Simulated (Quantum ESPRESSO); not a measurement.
## TiNi: relaxation of cell and atoms (part 1 of 2)

System: TiNi (Pm-3m, 2 atoms in the cell).
Method: Kohn-Sham DFT of a periodic cell, PBEsol, DFT+U, GBRV 1.5 PBEsol, spin-polarised (Quantum ESPRESSO 7.5).

The structure derives from a Materials Project entry.

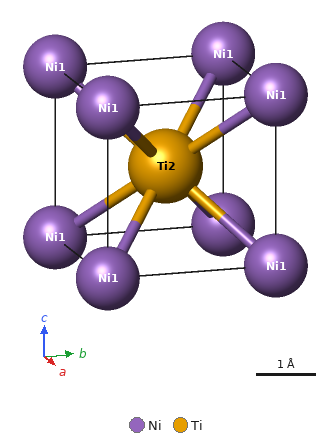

*The input geometry (ball-and-stick view of the cell of the calculation, seen slightly off an axis; atoms are numbered from 1 in the order of the input). An atom can appear more than once, as a periodic image.*

The input:
```
&CONTROL
  calculation = 'vc-relax'
  prefix = 'pwscf'
  outdir = './tmp'
  pseudo_dir = './pseudo'
  tprnfor = .true.
  tstress = .true.
  disk_io = 'low'
  nstep = 40
  forc_conv_thr = 0.0004
  etot_conv_thr = 1d-05
/
&SYSTEM
  ibrav = 0
  nat = 2
  ntyp = 2
  ecutwfc = 45
  ecutrho = 360
  nbnd = 25
  occupations = 'smearing'
  smearing = 'fd'
  degauss = 0.00367493
  nspin = 2
  starting_magnetization(1) = 0.0556
  starting_magnetization(2) = 0.0833
/
&ELECTRONS
  conv_thr = 4d-10
  electron_maxstep = 120
  mixing_beta = 0.3
/
&IONS
  ion_dynamics = 'bfgs'
/
&CELL
  cell_dynamics = 'bfgs'
  press = 0
  press_conv_thr = 0.3
/
ATOMIC_SPECIES
Ni    58.6934 ni_pbesol_v1.4.uspp.F.UPF
Ti    47.8670 ti_pbesol_v1.4.uspp.F.UPF
CELL_PARAMETERS angstrom
   2.9880661300    0.0000000000    0.0000000000
   0.0000000000    2.9880661300    0.0000000000
   0.0000000000    0.0000000000    2.9880661300
ATOMIC_POSITIONS crystal
Ni     0.0000000000    0.0000000000    0.0000000000
Ti     0.5000000000    0.5000000000    0.5000000000
K_POINTS automatic
6 6 6 0 0 0
HUBBARD {ortho-atomic}
U Ni-3d 2.0
U Ti-3d 2.0
```

Machine: 2 threads of Arm Neoverse V2, 24 GiB of memory available, shared host.

Launched with:
```bash
OMP_NUM_THREADS=1 mpirun -n 2 pw.x -nk 2 -in pw.in > pw.out
```

Log:
```
This program is part of the open-source Quantum ESPRESSO suite
     for quantum simulation of materials; please cite
         "P. Giannozzi et al., J. Phys.:Condens. Matter 21 395502 (2009);
         "P. Giannozzi et al., J. Phys.:Condens. Matter 29 465901 (2017);
         "P. Giannozzi et al., J. Chem. Phys. 152 154105 (2020);
          URL
     in publications or presentations arising from this work. More details at

     Message from routine setup:
     using ibrav=0 with symmetry is DISCOURAGED, use correct ibrav instead

     K-points division:     npool     =       2
     Subspace diagonalization in iterative solution of the eigenvalue problem:
     a serial algorithm will be used

     G-vector sticks info
     --------------------
     sticks:   dense  smooth     PW     G-vecs:    dense   smooth      PW
     Sum         917     457    145                20719     7249    1357

     Using Slab Decomposition

     bravais-lattice index     =            0
     lattice parameter (alat)  =       5.6466  a.u.
     unit-cell volume          =     180.0393 (a.u.)^3
     number of atoms/cell      =            2
     number of atomic types    =            2
     number of electrons       =        30.00
     number of Kohn-Sham states=           25
     kinetic-energy cutoff     =      45.0000  Ry
     charge density cutoff     =     360.0000  Ry
     scf convergence threshold =      4.0E-10
     mixing beta               =       0.3000
     number of iterations used =            8  plain     mixing
     energy convergence thresh.=      1.0E-05
     force convergence thresh. =      4.0E-04
     press convergence thresh. =      3.0E-01
     Exchange-correlation= SLA  PW   PSX  PSC
                           (   1   4  10   8   0   0   0)
     nstep                     =           40

     Hubbard projectors: ortho-atomic
     Hubbard parameters of DFT+U (Dudarev formulation) in eV:
     U(Ni-3d) =  2.0000
     U(Ti-3d) =  2.0000

     Internal variables: lda_plus_u =T, lda_plus_u_kind = 0

     Internal variables: orbital_resolved =F, hub_pot_fix =F, apply_U = F

     celldm(1)=   5.646627  celldm(2)=   0.000000  celldm(3)=   0.000000
     celldm(4)=   0.000000  celldm(5)=   0.000000  celldm(6)=   0.000000

     crystal axes: (cart. coord. in units of alat)
               a(1) = (   1.000000   0.000000   0.000000 )
               a(2) = (   0.000000   1.000000   0.000000 )
               a(3) = (   0.000000   0.000000   1.000000 )

     reciprocal axes: (cart. coord. in units 2 pi/alat)
               b(1) = (  1.000000  0.000000  0.000000 )
               b(2) = (  0.000000  1.000000  0.000000 )
               b(3) = (  0.000000  0.000000  1.000000 )

     PseudoPot. # 1 for Ni read from file:
     ni_pbesol_v1.4.uspp.F.UPF
     Pseudo is Ultrasoft + core correction, Zval = 18.0
     Generated by new atomic code, or converted to UPF format
     Using radial grid of  865 points,  6 beta functions with:
                l(1) =   0
                l(2) =   0
                l(3) =   1
                l(4) =   1
                l(5) =   2
                l(6) =   2
     Q(r) pseudized with 10 coefficients,  rinner =    0.980   0.980   0.980
                                                       0.980   0.980

     PseudoPot. # 2 for Ti read from file:
     ti_pbesol_v1.4.uspp.F.UPF
     Pseudo is Ultrasoft + core correction, Zval = 12.0
     Generated by new atomic code, or converted to UPF format
     Using radial grid of  851 points,  6 beta functions with:
                l(1) =   0
                l(2) =   0
                l(3) =   1
                l(4) =   1
                l(5) =   2
                l(6) =   2
     Q(r) pseudized with  6 coefficients,  rinner =    1.000   1.000   1.000
                                                       1.000   1.000

     atomic species   valence    mass     pseudopotential
     Ni               18.00    58.69340     Ni( 1.00)
     Ti               12.00    47.86700     Ti( 1.00)

     Starting magnetic structure
     atomic species   magnetization
     Ni              0.056
     Ti              0.083

     48 Sym. Ops., with inversion, found

   Cartesian axes

     site n.     atom                  positions (alat units)
         1        Ni     tau(   1) = (   0.0000000   0.0000000   0.0000000  )
         2        Ti     tau(   2) = (   0.5000000   0.5000000   0.5000000  )

     number of k points=    20  Fermi-Dirac smearing, width (Ry)=  0.0037
                       cart. coord. in units 2pi/alat
        k(    1) = (   0.0000000   0.0000000   0.0000000), wk =   0.0046296
        k(    2) = (   0.0000000   0.0000000   0.1666667), wk =   0.0277778
        k(    3) = (   0.0000000   0.0000000   0.3333333), wk =   0.0277778
        k(    4) = (   0.0000000   0.0000000  -0.5000000), wk =   0.0138889
        k(    5) = (   0.0000000   0.1666667   0.1666667), wk =   0.0555556
        k(    6) = (   0.0000000   0.1666667   0.3333333), wk =   0.1111111
        k(    7) = (   0.0000000   0.1666667  -0.5000000), wk =   0.0555556
        k(    8) = (   0.0000000   0.3333333   0.3333333), wk =   0.0555556
        k(    9) = (   0.0000000   0.3333333  -0.5000000), wk =   0.0555556
        k(   10) = (   0.0000000  -0.5000000  -0.5000000), wk =   0.0138889
        k(   11) = (   0.1666667   0.1666667   0.1666667), wk =   0.0370370
        k(   12) = (   0.1666667   0.1666667   0.3333333), wk =   0.1111111
        k(   13) = (   0.1666667   0.1666667  -0.5000000), wk =   0.0555556
        k(   14) = (   0.1666667   0.3333333   0.3333333), wk =   0.1111111
        k(   15) = (   0.1666667   0.3333333  -0.5000000), wk =   0.1111111
        k(   16) = (   0.1666667  -0.5000000  -0.5000000), wk =   0.0277778
        k(   17) = (   0.3333333   0.3333333   0.3333333), wk =   0.0370370
        k(   18) = (   0.3333333   0.3333333  -0.5000000), wk =   0.0555556
        k(   19) = (   0.3333333  -0.5000000  -0.5000000), wk =   0.0277778
        k(   20) = (  -0.5000000  -0.5000000  -0.5000000), wk =   0.0046296

     Dense  grid:    20719 G-vectors     FFT dimensions: (  36,  36,  36)

     Smooth grid:     7249 G-vectors     FFT dimensions: (  25,  25,  25)

     Check: negative core charge=   -0.000015
     Generating pointlists ...
     new r_m :   0.3572 (alat units)  2.0172 (a.u.) for type    1
     new r_m :   0.3572 (alat units)  2.0172 (a.u.) for type    2

     Initial potential from superposition of free atoms

     starting charge      27.0000, renormalised to      30.0000

     negative rho (up, down):  4.800E-04 4.062E-04

     STARTING HUBBARD OCCUPATIONS:

     =================== HUBBARD OCCUPATIONS ===================
     ------------------------ ATOM    1 ------------------------
     Tr[ns(  1)] (up, down, total) =   5.00000  3.00000  8.00000
     Atomic magnetic moment for atom   1 =   2.00000
     SPIN  1
     eigenvalues:
       1.000  1.000  1.000  1.000  1.000
     eigenvectors (columns):
       1.000  0.000  0.000  0.000  0.000
       0.000  1.000  0.000  0.000  0.000
       0.000  0.000  1.000  0.000  0.000
       0.000  0.000  0.000  1.000  0.000
       0.000  0.000  0.000  0.000  1.000
     occupation matrix ns (before diag.):
       1.000  0.000  0.000  0.000  0.000
       0.000  1.000  0.000  0.000  0.000
       0.000  0.000  1.000  0.000  0.000
       0.000  0.000  0.000  1.000  0.000
       0.000  0.000  0.000  0.000  1.000
     SPIN  2
     eigenvalues:
       0.600  0.600  0.600  0.600  0.600
     eigenvectors (columns):
       1.000  0.000  0.000  0.000  0.000
       0.000  1.000  0.000  0.000  0.000
       0.000  0.000  1.000  0.000  0.000
       0.000  0.000  0.000  1.000  0.000
       0.000  0.000  0.000  0.000  1.000
     occupation matrix ns (before diag.):
       0.600  0.000  0.000  0.000  0.000
       0.000  0.600  0.000  0.000  0.000
       0.000  0.000  0.600  0.000  0.000
       0.000  0.000  0.000  0.600  0.000
       0.000  0.000  0.000  0.000  0.600
     ------------------------ ATOM    2 ------------------------
     Tr[ns(  2)] (up, down, total) =   1.00000  0.00000  1.00000
     Atomic magnetic moment for atom   2 =   1.00000
     SPIN  1
     eigenvalues:
       0.200  0.200  0.200  0.200  0.200
     eigenvectors (columns):
       1.000  0.000  0.000  0.000  0.000
       0.000  1.000  0.000  0.000  0.000
       0.000  0.000  1.000  0.000  0.000
       0.000  0.000  0.000  1.000  0.000
       0.000  0.000  0.000  0.000  1.000
     occupation matrix ns (before diag.):
       0.200  0.000  0.000  0.000  0.000
       0.000  0.200  0.000  0.000  0.000
       0.000  0.000  0.200  0.000  0.000
       0.000  0.000  0.000  0.200  0.000
       0.000  0.000  0.000  0.000  0.200
     SPIN  2
     eigenvalues:
       0.000  0.000  0.000  0.000  0.000
     eigenvectors (columns):
       1.000  0.000  0.000  0.000  0.000
       0.000  1.000  0.000  0.000  0.000
       0.000  0.000  1.000  0.000  0.000
       0.000  0.000  0.000  1.000  0.000
       0.000  0.000  0.000  0.000  1.000
     occupation matrix ns (before diag.):
       0.000  0.000  0.000  0.000  0.000
       0.000  0.000  0.000  0.000  0.000
       0.000  0.000  0.000  0.000  0.000
       0.000  0.000  0.000  0.000  0.000
       0.000  0.000  0.000  0.000  0.000

     Number of occupied Hubbard levels =    9.0000

     Atomic wfc used for Hubbard projectors are orthogonalized

     Starting wfcs are   23 randomized atomic wfcs +    2 random wfcs

     Self-consistent Calculation

     iteration #  1     ecut=    45.00 Ry     beta= 0.30
     Davidson diagonalization with overlap
     ethr =  1.00E-02,  avg # of iterations =  5.2

     =================== HUBBARD OCCUPATIONS ===================
     ------------------------ ATOM    1 ------------------------
     Tr[ns(  1)] (up, down, total) =   0.39171  0.29993  0.69164
     Atomic magnetic moment for atom   1 =   0.09179
     SPIN  1
     eigenvalues:
       0.062  0.062  0.089  0.089  0.089
     eigenvectors (columns):
      -0.154 -0.988 -0.000  0.000 -0.000
       0.000 -0.000  0.231 -0.894 -0.385
       0.000 -0.000  0.655  0.435 -0.618
      -0.988  0.154  0.000 -0.000  0.000
      -0.000  0.000 -0.720  0.109 -0.685
     occupation matrix ns (before diag.):
       0.062 -0.000 -0.000 -0.000  0.000
      -0.000  0.089 -0.000  0.000  0.000
      -0.000 -0.000  0.089  0.000  0.000
      -0.000  0.000  0.000  0.062 -0.000
       0.000  0.000  0.000 -0.000  0.089
     SPIN  2
     eigenvalues:
       0.047  0.047  0.069  0.069  0.069
     eigenvectors (columns):
      -0.194 -0.981 -0.000  0.000 -0.000
       0.000 -0.000  0.234 -0.967 -0.100
       0.000 -0.000  0.645  0.231 -0.729
      -0.981  0.194  0.000 -0.000  0.000
      -0.000  0.000 -0.728 -0.106 -0.677
     occupation matrix ns (before diag.):
       0.047 -0.000 -0.000 -0.000  0.000
      -0.000  0.069 -0.000  0.000  0.000
      -0.000 -0.000  0.069  0.000  0.000
      -0.000  0.000  0.000  0.047 -0.000
       0.000  0.000  0.000 -0.000  0.069
     ------------------------ ATOM    2 ------------------------
     Tr[ns(  2)] (up, down, total) =   3.96635  3.53009  7.49644
     Atomic magnetic moment for atom   2 =   0.43626
     SPIN  1
     eigenvalues:
       0.743  0.743  0.743  0.869  0.869
     eigenvectors (columns):
      -0.000 -0.000 -0.000  0.088 -0.996
      -0.229 -0.938  0.260 -0.000  0.000
      -0.645  0.347  0.681 -0.000  0.000
       0.000  0.000  0.000 -0.996 -0.088
       0.729  0.012  0.684  0.000 -0.000
     occupation matrix ns (before diag.):
       0.869 -0.000 -0.000  0.000  0.000
      -0.000  0.743 -0.000  0.000  0.000
      -0.000 -0.000  0.743  0.000  0.000
       0.000  0.000  0.000  0.869 -0.000
       0.000  0.000  0.000 -0.000  0.743
     SPIN  2
     eigenvalues:
       0.704  0.704  0.708  0.708  0.708
     eigenvectors (columns):
       0.049 -0.999 -0.000 -0.000 -0.000
       0.000 -0.000  0.208  0.118  0.971
       0.000 -0.000  0.648 -0.760 -0.047
      -0.999 -0.049  0.000  0.000  0.000
      -0.000  0.000 -0.733 -0.639  0.234
     occupation matrix ns (before diag.):
       0.704 -0.000 -0.000  0.000  0.000
      -0.000  0.708 -0.000  0.000  0.000
      -0.000 -0.000  0.708  0.000  0.000
       0.000  0.000  0.000  0.704 -0.000
       0.000  0.000  0.000 -0.000  0.708

     Number of occupied Hubbard levels =    8.1881

     negative rho (up, down):  2.134E-04 2.252E-04

     total energy              =    -443.59085684 Ry
     estimated scf accuracy    <      63.65117381 Ry

     total magnetization       =     0.67 Bohr mag/cell
     absolute magnetization    =     0.67 Bohr mag/cell

     iteration #  2     ecut=    45.00 Ry     beta= 0.30
     Davidson diagonalization with overlap
     ethr =  1.00E-02,  avg # of iterations =  3.1

     negative rho (up, down):  2.764E-04 2.850E-04

     total energy              =    -462.23860513 Ry
     estimated scf accuracy    <      22.41027829 Ry

     total magnetization       =     0.15 Bohr mag/cell
     absolute magnetization    =     0.16 Bohr mag/cell

     iteration #  3     ecut=    45.00 Ry     beta= 0.30
     Davidson diagonalization with overlap
     ethr =  1.00E-02,  avg # of iterations =  2.0

     negative rho (up, down):  3.333E-04 3.411E-04

     total energy              =    -461.70619672 Ry
     estimated scf accuracy    <       6.63079647 Ry

     total magnetization       =     0.22 Bohr mag/cell
     absolute magnetization    =     0.22 Bohr mag/cell

     iteration #  4     ecut=    45.00 Ry     beta= 0.30
     Davidson diagonalization with overlap
     ethr =  1.00E-02,  avg # of iterations =  1.5

     negative rho (up, down):  5.065E-04 8.558E-04

     total energy              =    -462.04544318 Ry
     estimated scf accuracy    <       1.20632181 Ry

     total magnetization       =     0.42 Bohr mag/cell
     absolute magnetization    =     0.42 Bohr mag/cell

     iteration #  5     ecut=    45.00 Ry     beta= 0.30
     Davidson diagonalization with overlap
     ethr =  4.02E-03,  avg # of iterations =  2.3

     negative rho (up, down):  3.861E-04 5.224E-04

     total energy              =    -461.96437887 Ry
     estimated scf accuracy    <       6.04404422 Ry

     total magnetization       =     0.60 Bohr mag/cell
     absolute magnetization    =     0.60 Bohr mag/cell

     iteration #  6     ecut=    45.00 Ry     beta= 0.30
     Davidson diagonalization with overlap
     ethr =  4.02E-03,  avg # of iterations =  2.0

     negative rho (up, down):  3.077E-04 4.850E-04

     total energy              =    -462.01836770 Ry
     estimated scf accuracy    <       1.13941564 Ry

     total magnetization       =     0.77 Bohr mag/cell
     absolute magnetization    =     0.77 Bohr mag/cell

     iteration #  7     ecut=    45.00 Ry     beta= 0.30
     Davidson diagonalization with overlap
     ethr =  3.80E-03,  avg # of iterations =  1.0

     negative rho (up, down):  2.501E-04 4.195E-04

     total energy              =    -462.05753994 Ry
     estimated scf accuracy    <       0.08496386 Ry

     total magnetization       =     0.83 Bohr mag/cell
     absolute magnetization    =     0.83 Bohr mag/cell

     iteration #  8     ecut=    45.00 Ry     beta= 0.30
     Davidson diagonalization with overlap
     ethr =  2.83E-04,  avg # of iterations =  2.1

     negative rho (up, down):  2.532E-04 4.217E-04

     total energy              =    -462.07685438 Ry
     estimated scf accuracy    <       0.00234468 Ry

     total magnetization       =     0.85 Bohr mag/cell
     absolute magnetization    =     0.85 Bohr mag/cell

     iteration #  9     ecut=    45.00 Ry     beta= 0.30
     Davidson diagonalization with overlap
     ethr =  7.82E-06,  avg # of iterations =  2.9

     negative rho (up, down):  2.675E-04 4.720E-04

     total energy              =    -462.11498294 Ry
     estimated scf accuracy    <       0.25575620 Ry

     total magnetization       =     0.94 Bohr mag/cell
     absolute magnetization    =     0.94 Bohr mag/cell

     iteration # 10     ecut=    45.00 Ry     beta= 0.30
     Davidson diagonalization with overlap
     ethr =  7.82E-06,  avg # of iterations =  2.5

     negative rho (up, down):  2.581E-04 4.384E-04

     total energy              =    -462.10354722 Ry
     estimated scf accuracy    <       1.03577912 Ry

     total magnetization       =     1.07 Bohr mag/cell
     absolute magnetization    =     1.08 Bohr mag/cell

[... 44 further cycles ...]
     iteration # 21     ecut=    45.00 Ry     beta= 0.30
     Davidson diagonalization with overlap
     ethr =  2.54E-07,  avg # of iterations =  1.0

     negative rho (up, down):  2.371E-04 4.645E-04

     total energy              =    -462.07394672 Ry
     estimated scf accuracy    <       0.00012721 Ry

     total magnetization       =     0.87 Bohr mag/cell
     absolute magnetization    =     0.87 Bohr mag/cell

     iteration # 22     ecut=    45.00 Ry     beta= 0.30
     Davidson diagonalization with overlap
     ethr =  2.54E-07,  avg # of iterations =  1.5

     negative rho (up, down):  2.375E-04 4.586E-04

     total energy              =    -462.07408802 Ry
     estimated scf accuracy    <       0.00001179 Ry

     total magnetization       =     0.91 Bohr mag/cell
     absolute magnetization    =     0.92 Bohr mag/cell

     iteration # 23     ecut=    45.00 Ry     beta= 0.30
     Davidson diagonalization with overlap
     ethr =  3.93E-08,  avg # of iterations =  1.0

     negative rho (up, down):  2.375E-04 4.600E-04

     total energy              =    -462.07408985 Ry
     estimated scf accuracy    <       0.00000512 Ry

     total magnetization       =     0.91 Bohr mag/cell
     absolute magnetization    =     0.91 Bohr mag/cell

     iteration # 24     ecut=    45.00 Ry     beta= 0.30
     Davidson diagonalization with overlap
     ethr =  1.71E-08,  avg # of iterations =  1.0

     negative rho (up, down):  2.389E-04 4.551E-04

     total energy              =    -462.07409041 Ry
     estimated scf accuracy    <       0.00000460 Ry

     total magnetization       =     0.91 Bohr mag/cell
     absolute magnetization    =     0.91 Bohr mag/cell

     iteration # 25     ecut=    45.00 Ry     beta= 0.30
     Davidson diagonalization with overlap
     ethr =  1.53E-08,  avg # of iterations =  1.0

     negative rho (up, down):  2.389E-04 4.554E-04

     total energy              =    -462.07409177 Ry
     estimated scf accuracy    <       0.00000012 Ry

     total magnetization       =     0.90 Bohr mag/cell
     absolute magnetization    =     0.91 Bohr mag/cell
```

Timing: the PBEsol+U cell relaxation behind this (2 atoms in its input) took 43 s of wall time on 2 MPI ranks of Arm Neoverse V2. The machine was shared with other jobs, which can slow a run.
